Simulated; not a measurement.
# Electron bands of TlBiTe₂

TlBiTe₂, trigonal, space group R3̄m (No. 166), a = 4.527 Å and c = 23.118 Å. These bands were calculated with the PBEsol functional (a plane-wave cutoff of 420 eV and 9 × 9 × 9 k-points). Dots are the computed points. Zero is the top of the valence band.

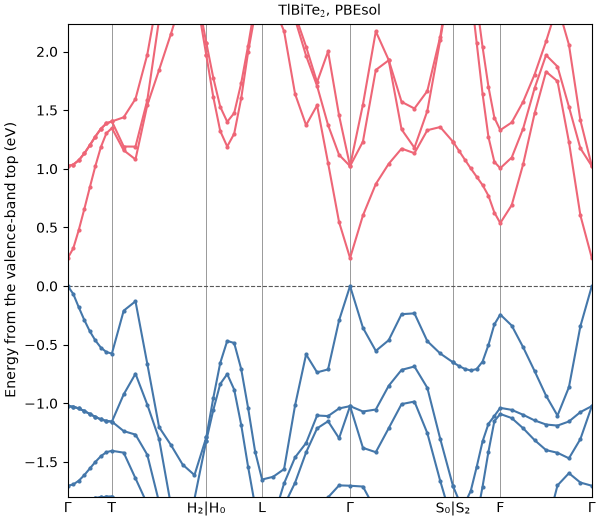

Both band edges lie at Γ on this path. The gap is 0.24 eV and direct on this path, to within 0.01 eV. Spin–orbit coupling is left out; with Bi and Tl in the crystal it would split and shift some of these bands, gaps included.

What the underlying runs cost (PBEsol, TlBiTe2, 4 atoms, k-mesh 9×9×9, cutoff 420 eV), all on 2 threads of AMD EPYC 7R43 (Zen 3), shared host:

| run | dense mesh | wall time |
| --- | --- | --- |
| relaxation of atoms | – | 38 s |
| SCF, dense-mesh levels and bands, from a saved state | 18×18×18 | 52 s |
